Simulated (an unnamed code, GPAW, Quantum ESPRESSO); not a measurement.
# Monolayer SrPb2N2: surface electronic structure, part 4 of 7

Aim: the bands that angle-resolved photoemission would see on monolayer SrPb2N2, and the vacuum level. Spin–orbit coupling is left out of the bands unless a step names it.

unnamed code, Quantum ESPRESSO 7.5 and GPAW 26.7.0; DFT, LDA, plane-wave PAW, default files, scalar-relativistic (the session's first sound run).

So far, gap on the k-mesh (eV): step 2 (the crystal that the slab is cut from) 0.333.

**5. Quantum ESPRESSO: self-consistent run**

This step: DFT, LDA, plane waves, ultrasoft GBRV pseudopotentials, scalar-relativistic (Quantum ESPRESSO 7.5).

The main run's cell is run in Quantum ESPRESSO, with other potentials, to see which digits hang on the program.

The input, scf.in:

```
&control
  calculation = 'scf'
  prefix = 'pes'
  outdir = './tmp'
  pseudo_dir = './pp'
  tprnfor = .true.
/
&system
  ibrav = 0
  nat = 5
  ntyp = 3
  ecutwfc = 40.0
  ecutrho = 200.0
  occupations = 'smearing'
  nbnd = 32
  smearing = 'fd'
  degauss = 0.00147
/
&electrons
  conv_thr = 3e-08
  mixing_beta = 0.3
  electron_maxstep = 120
  mixing_mode = 'local-TF'
/
ATOMIC_SPECIES
Pb 207.2000 pb_lda_v1.uspp.F.UPF
N 14.0070 n_lda_v1.2.uspp.F.UPF
Sr 87.6200 sr_lda_v1.uspp.F.UPF
CELL_PARAMETERS angstrom
 3.468763141 0.000000000 -0.000000000
 -1.734381571 3.004037000 0.000000000
 -0.000000000 0.000000000 20.807360457
ATOMIC_POSITIONS crystal
Pb 0.333333333 0.666666667 0.637215784
N 0.666666667 0.333333333 0.576210073
Sr -0.000000000 0.000000000 0.500000000
N 0.333333333 0.666666667 0.423789927
Pb 0.666666667 0.333333333 0.362784216
K_POINTS automatic
12 12 1 0 0 0
```

Launch:

```console
> OMP_NUM_THREADS=1 mpirun -n 4 pw.x -nk 4 -in scf.in > scf.out
```

Output:

```text
Program PWSCF v.7.5 starts

     This program is part of the open-source Quantum ESPRESSO suite
     for quantum simulation of materials; please cite
         "P. Giannozzi et al., J. Phys.:Condens. Matter 21 395502 (2009);
         "P. Giannozzi et al., J. Phys.:Condens. Matter 29 465901 (2017);
         "P. Giannozzi et al., J. Chem. Phys. 152 154105 (2020);
          URL
     in publications or presentations arising from this work. More details at

     Parallel version (MPI & OpenMP), running on       4 processor cores
     Number of MPI processes:                 4
     Threads/MPI process:                     1

     MPI processes distributed on     1 nodes
     134803 MiB available memory on the printing compute node when the environment starts

     Current dimensions of program PWSCF are:
     Max number of different atomic species (ntypx) = 10
     Max number of k-points (npk) =  40000
     Max angular momentum in pseudopotentials (lmaxx) =  4
     Message from routine setup:
     using ibrav=0 with symmetry is DISCOURAGED, use correct ibrav instead

     K-points division:     npool     =       4
     Subspace diagonalization in iterative solution of the eigenvalue problem:
     a serial algorithm will be used

     G-vector sticks info
     --------------------
     sticks:   dense  smooth     PW     G-vecs:    dense   smooth      PW
     Sum         595     475    151                69987    50025    8409

     Using Slab Decomposition

     bravais-lattice index     =            0
     lattice parameter (alat)  =       6.5550  a.u.
     unit-cell volume          =    1463.1657 (a.u.)^3
     number of atoms/cell      =            5
     number of atomic types    =            3
     number of electrons       =        48.00
     number of Kohn-Sham states=           32
     kinetic-energy cutoff     =      40.0000  Ry
     charge density cutoff     =     200.0000  Ry
     scf convergence threshold =      3.0E-08
     mixing beta               =       0.3000
     number of iterations used =            8  local-TF  mixing
     Exchange-correlation= SLA  PZ   NOGX NOGC
                           (   1   1   0   0   0   0   0)

     celldm(1)=   6.555012  celldm(2)=   0.000000  celldm(3)=   0.000000
     celldm(4)=   0.000000  celldm(5)=   0.000000  celldm(6)=   0.000000

     crystal axes: (cart. coord. in units of alat)
               a(1) = (   1.000000   0.000000  -0.000000 )
               a(2) = (  -0.500000   0.866025   0.000000 )
               a(3) = (  -0.000000   0.000000   5.998496 )

     reciprocal axes: (cart. coord. in units 2 pi/alat)
               b(1) = (  1.000000  0.577350  0.000000 )
               b(2) = ( -0.000000  1.154701 -0.000000 )
               b(3) = (  0.000000  0.000000  0.166708 )

     PseudoPot. # 1 for Pb read from file:
     ./pp/pb_lda_v1.uspp.F.UPF
     Pseudo is Ultrasoft + core correction, Zval = 14.0
     Generated by new atomic code, or converted to UPF format
     Using radial grid of  899 points,  6 beta functions with:
                l(1) =   0
                l(2) =   0
                l(3) =   1
                l(4) =   1
                l(5) =   2
                l(6) =   2
     Q(r) pseudized with  6 coefficients,  rinner =    1.000   1.000   1.000
                                                       1.000   1.000

     PseudoPot. # 2 for N  read from file:
     ./pp/n_lda_v1.2.uspp.F.UPF
     Pseudo is Ultrasoft + core correction, Zval =  5.0
     Generated by new atomic code, or converted to UPF format
     Using radial grid of  729 points,  4 beta functions with:
                l(1) =   0
                l(2) =   0
                l(3) =   1
                l(4) =   1
     Q(r) pseudized with  8 coefficients,  rinner =    0.900   0.900   0.900

     PseudoPot. # 3 for Sr read from file:
     ./pp/sr_lda_v1.uspp.F.UPF
     Pseudo is Ultrasoft + core correction, Zval = 10.0
     Generated by new atomic code, or converted to UPF format
     Using radial grid of  883 points,  6 beta functions with:
                l(1) =   0
                l(2) =   0
                l(3) =   1
                l(4) =   1
                l(5) =   2
                l(6) =   2
     Q(r) pseudized with  6 coefficients,  rinner =    1.400   1.400   1.400
                                                       1.400   1.400

     atomic species   valence    mass     pseudopotential
     Pb               14.00   207.20000     Pb( 1.00)
     N                 5.00    14.00700     N ( 1.00)
     Sr               10.00    87.62000     Sr( 1.00)

     12 Sym. Ops., with inversion, found

   Cartesian axes

     site n.     atom                  positions (alat units)
         1        Pb     tau(   1) = (  -0.0000000   0.5773503   3.8223361  )
         2        N      tau(   2) = (   0.5000000   0.2886751   3.4563936  )
         3        Sr     tau(   3) = (  -0.0000000   0.0000000   2.9992478  )
         4        N      tau(   4) = (  -0.0000000   0.5773503   2.5421020  )
         5        Pb     tau(   5) = (   0.5000000   0.2886751   2.1761595  )

     number of k points=    19  Fermi-Dirac smearing, width (Ry)=  0.0015
                       cart. coord. in units 2pi/alat
        k(    1) = (   0.0000000   0.0000000   0.0000000), wk =   0.0138889
        k(    2) = (   0.0000000   0.0962250   0.0000000), wk =   0.0833333
        k(    3) = (   0.0000000   0.1924501   0.0000000), wk =   0.0833333
        k(    4) = (   0.0000000   0.2886751   0.0000000), wk =   0.0833333
        k(    5) = (   0.0000000   0.3849002   0.0000000), wk =   0.0833333
        k(    6) = (   0.0000000   0.4811252   0.0000000), wk =   0.0833333
        k(    7) = (   0.0000000  -0.5773503   0.0000000), wk =   0.0416667
        k(    8) = (   0.0833333   0.1443376   0.0000000), wk =   0.0833333
        k(    9) = (   0.0833333   0.2405626   0.0000000), wk =   0.1666667
        k(   10) = (   0.0833333   0.3367877   0.0000000), wk =   0.1666667
        k(   11) = (   0.0833333   0.4330127   0.0000000), wk =   0.1666667
        k(   12) = (   0.0833333   0.5292377   0.0000000), wk =   0.1666667
        k(   13) = (   0.1666667   0.2886751   0.0000000), wk =   0.0833333
        k(   14) = (   0.1666667   0.3849002   0.0000000), wk =   0.1666667
        k(   15) = (   0.1666667   0.4811252   0.0000000), wk =   0.1666667
        k(   16) = (   0.1666667   0.5773503   0.0000000), wk =   0.0833333
        k(   17) = (   0.2500000   0.4330127   0.0000000), wk =   0.0833333
        k(   18) = (   0.2500000   0.5292377   0.0000000), wk =   0.1666667
[...]
negative rho (up, down):  1.045E-01 0.000E+00

     total energy              =    -438.64115900 Ry
     estimated scf accuracy    <       0.00135595 Ry

     iteration # 10     ecut=    40.00 Ry     beta= 0.30
     Davidson diagonalization with overlap
     ethr =  2.82E-06,  avg # of iterations =  5.5

     negative rho (up, down):  1.060E-01 0.000E+00

     total energy              =    -438.64125236 Ry
     estimated scf accuracy    <       0.00124943 Ry

     iteration # 11     ecut=    40.00 Ry     beta= 0.30
     Davidson diagonalization with overlap
     ethr =  2.60E-06,  avg # of iterations =  4.2

     negative rho (up, down):  1.026E-01 0.000E+00

     total energy              =    -438.64135327 Ry
     estimated scf accuracy    <       0.00014596 Ry

     iteration # 12     ecut=    40.00 Ry     beta= 0.30
     Davidson diagonalization with overlap
     ethr =  3.04E-07,  avg # of iterations =  7.5

     negative rho (up, down):  1.025E-01 0.000E+00

     total energy              =    -438.64137554 Ry
     estimated scf accuracy    <       0.00003953 Ry

     iteration # 13     ecut=    40.00 Ry     beta= 0.30
     Davidson diagonalization with overlap
     ethr =  8.24E-08,  avg # of iterations =  5.9

     negative rho (up, down):  1.030E-01 0.000E+00

     total energy              =    -438.64139678 Ry
     estimated scf accuracy    <       0.00000376 Ry

     iteration # 14     ecut=    40.00 Ry     beta= 0.30
     Davidson diagonalization with overlap
     ethr =  7.84E-09,  avg # of iterations =  5.6

     negative rho (up, down):  1.032E-01 0.000E+00

     total energy              =    -438.64139883 Ry
     estimated scf accuracy    <       0.00000150 Ry

     iteration # 15     ecut=    40.00 Ry     beta= 0.30
     Davidson diagonalization with overlap
     ethr =  3.13E-09,  avg # of iterations =  2.0

     negative rho (up, down):  1.032E-01 0.000E+00

     total energy              =    -438.64139912 Ry
     estimated scf accuracy    <       0.00000008 Ry

     iteration # 16     ecut=    40.00 Ry     beta= 0.30
     Davidson diagonalization with overlap
     ethr =  1.71E-10,  avg # of iterations =  7.5

     negative rho (up, down):  1.032E-01 0.000E+00

     total energy              =    -438.64139924 Ry
     estimated scf accuracy    <       0.00000004 Ry

     iteration # 17     ecut=    40.00 Ry     beta= 0.30
     Davidson diagonalization with overlap
     ethr =  8.31E-11,  avg # of iterations =  2.3

     negative rho (up, down):  1.032E-01 0.000E+00

     End of self-consistent calculation

          k = 0.0000 0.0000 0.0000 (  6307 PWs)   bands (ev):

   -31.2643 -14.5073 -14.1086 -14.1073 -14.1019 -14.1019 -14.0993 -14.0993
   -13.8804 -13.8804 -13.8780 -13.8780 -12.8981 -12.8981 -12.1002 -10.7612
    -5.4138  -5.0900   0.2490   0.7146   0.7146   1.3291   1.3291   1.6089
     3.4024   4.0089   6.1312   6.5204   6.6409   7.5348   7.7712   7.7712

          k = 0.0000 0.0962 0.0000 (  6319 PWs)   bands (ev):

   -31.2541 -14.4923 -14.1385 -14.1199 -14.0829 -14.0802 -14.0790 -14.0754
   -13.9038 -13.8846 -13.8810 -13.8609 -13.0856 -12.9164 -11.8824 -10.7301
    -5.3442  -5.0962   0.2633   0.4963   0.6864   0.9665   1.2492   1.6718
     3.8228   4.1200   6.2463   6.5756   6.7001   7.5401   7.6381   7.9243

          k = 0.0000 0.1925 0.0000 (  6291 PWs)   bands (ev):

   -31.2260 -14.4691 -14.2157 -14.1367 -14.0410 -14.0330 -14.0311 -14.0280
   -13.9543 -13.8953 -13.8887 -13.7940 -13.4116 -12.9657 -11.4386 -10.6371
    -5.2004  -5.0981  -0.2079   0.1492   0.5855   0.8616   1.0575   1.5472
     4.3581   4.7024   6.1913   6.7497   6.8123   7.2040   7.4922   7.7170

          k = 0.0000 0.2887 0.0000 (  6275 PWs)   bands (ev):

   -31.1872 -14.4890 -14.3394 -14.1560 -14.0397 -14.0116 -13.9663 -13.9600
   -13.9538 -13.9029 -13.8946 -13.6897 -13.6489 -13.0314 -10.9092 -10.4788
    -5.2028  -5.0085  -0.9075  -0.1875   0.3953   0.8506   0.9205   1.4096
     4.7007   5.1076   5.7553   5.9259   6.6151   7.3647   7.5875   8.0847

          k = 0.0000 0.3849 0.0000 (  6254 PWs)   bands (ev):

[...]
k = 0.0000 0.4811 0.0000 (  6236 PWs)   bands (ev):

[...]
k = 0.0000-0.5774 0.0000 (  6230 PWs)   bands (ev):

[...]
k = 0.0833 0.1443 0.0000 (  6309 PWs)   bands (ev):

[...]
k = 0.0833 0.2406 0.0000 (  6260 PWs)   bands (ev):

[...]
k = 0.0833 0.3368 0.0000 (  6252 PWs)   bands (ev):

[...]
k = 0.0833 0.4330 0.0000 (  6230 PWs)   bands (ev):

[...]
k = 0.0833 0.5292 0.0000 (  6221 PWs)   bands (ev):

[...]
k = 0.1667 0.2887 0.0000 (  6261 PWs)   bands (ev):

[...]
k = 0.1667 0.3849 0.0000 (  6247 PWs)   bands (ev):

[...]
k = 0.1667 0.4811 0.0000 (  6231 PWs)   bands (ev):

[...]
k = 0.1667 0.5774 0.0000 (  6230 PWs)   bands (ev):

[...]
k = 0.2500 0.4330 0.0000 (  6237 PWs)   bands (ev):

[...]
k = 0.2500 0.5292 0.0000 (  6245 PWs)   bands (ev):

   -31.0938 -14.6375 -14.4941 -14.1277 -14.0537 -14.0206 -14.0002 -13.9491
   -13.9110 -13.8967 -13.8696 -13.7564 -13.5633 -13.2640  -9.7682  -9.4857
    -5.3753  -5.2770  -1.5096  -1.1304  -0.4588  -0.0863   0.9072   1.0288
     4.3955   4.5133   5.7851   6.0661   6.5915   7.3095   7.9664   8.2337

          k = 0.3333 0.5774 0.0000 (  6234 PWs)   bands (ev):

   -31.0885 -14.5582 -14.5582 -14.1319 -14.0142 -13.9763 -13.9763 -13.9509
   -13.9458 -13.9097 -13.9097 -13.7060 -13.7060 -13.2448  -9.5485  -9.5485
    -5.3275  -5.3275  -1.7395  -1.0562  -0.3135  -0.3135   0.9681   0.9681
     4.4011   4.6930   5.5823   5.5823   7.1886   7.1886   8.2286   8.2286

     the Fermi energy is     3.0006 ev

!    total energy              =    -438.64139924 Ry
     estimated scf accuracy    <       0.00000001 Ry
     smearing contrib. (-TS)   =      -0.00000000 Ry
     internal energy E=F+TS    =    -438.64139924 Ry

     The total energy is F=E-TS. E is the sum of the following terms:
     one-electron contribution =   -1957.12244480 Ry
     hartree contribution      =     997.61190254 Ry
     xc contribution           =    -155.29723925 Ry
     ewald contribution        =     676.16638227 Ry

     convergence has been achieved in  17 iterations

     negative rho (up, down):  1.032E-01 0.000E+00

     Forces acting on atoms (cartesian axes, Ry/au):

     atom    1 type  1   force =     0.00000000    0.00000000    0.00412547
     atom    2 type  2   force =    -0.00000000   -0.00000000    0.00109516
     atom    3 type  3   force =    -0.00000000    0.00000000    0.00000000
     atom    4 type  2   force =     0.00000000   -0.00000000   -0.00109516
     atom    5 type  1   force =    -0.00000000   -0.00000000   -0.00412547

     Total force =     0.006036     Total SCF correction =     0.000204

     XML data file, charge density, pseudopotentials, collected wavefunctions

     Called by init_run:

     Called by electrons:

     Called by c_bands:

     Called by *egterg:

     Called by h_psi:

     General routines

     Parallel routines

=------------------------------------------------------------------------------=
   JOB DONE.
=------------------------------------------------------------------------------=
```

This step gave:

| Quantity | Value |
| --- | --- |
| free energy | -5968.0203 eV |
| Fermi energy | 3.001 eV |
| gap on the k-mesh | 1.731 eV |

**6. Quantum ESPRESSO: planar potential**

pp.x writes the bare plus Hartree potential and average.x takes its planar mean, whose flat part in the vacuum is the vacuum level.

The input, pp.in:

```
&inputpp
  prefix = 'pes'
  outdir = './tmp'
  filplot = 'v.dat'
  plot_num = 11
/
```

The input, average.in:

```
1
v.dat
1.0
400
3
3.779
```

Launch:

```console
> OMP_NUM_THREADS=1 pp.x -in pp.in > pp.out
> OMP_NUM_THREADS=1 average.x < average.in > average.out
```

Output:

```text
[banner, memory and clock lines left out]
Program POST-PROC v.7.5 starts

          URL

     ./tmp/pes.save/

     IMPORTANT: XC functional enforced from input :
     Exchange-correlation= PZ
                           (   1   1   0   0   0   0   0)
     Any further DFT definition will be discarded
     Please, verify this is what you really want

     G-vector sticks info

     Check: negative core charge=   -0.000006

     negative rho (up, down):  1.032E-01 0.000E+00

     Calling punch_plot, plot_num =  11
     Writing data to file  v.dat
     Message from routine chdens:
     namelist plot not found or invalid, exiting
```

This step gave:

* ionisation potential, upper face: 5.055 eV
* upper vacuum level less the lowest empty level (Kohn–Sham affinity): 3.324 eV
* ionisation potential, lower face: 5.055 eV

From the valence-band maximum. The planar mean, electrostatic potential by z:

```csv
z (Å),"planar mean, electrostatic potential (eV)"
0,5.05
2,5.05
4,5.05
6,4.05
8,-10.5
10,-12.3
12,-6.15
14,-3.76
16,5.01
18,5.05
20,5.05
```

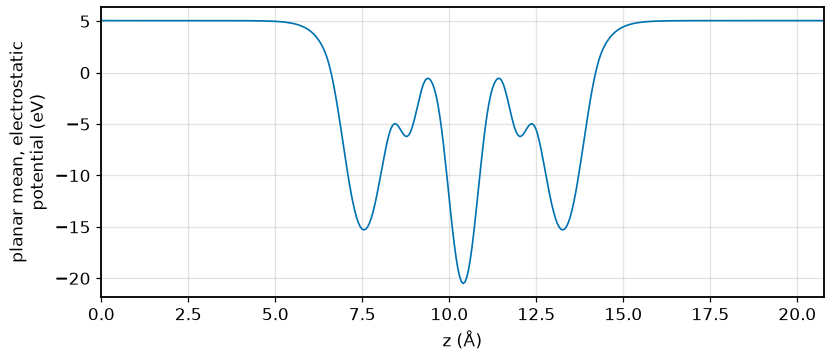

Planar mean, electrostatic potential, plotted against z.

(Continued in part 5 of 7.)

[Logs are printed without paths, hosts, clocks, repeated set-up lines and the standing remarks that a program may print on its own settings, such as how far it seeks lower states.]

[Hosts, paths, dates, database ids (printed as entryN), source tags and the programs' standing remarks are cut or masked in the printed files.]

[Maps of the electrostatic potential energy from the unnamed code leave out the sawtooth potential of an applied field or a dipole correction, so their vacuum need not be flat; work functions include it.]
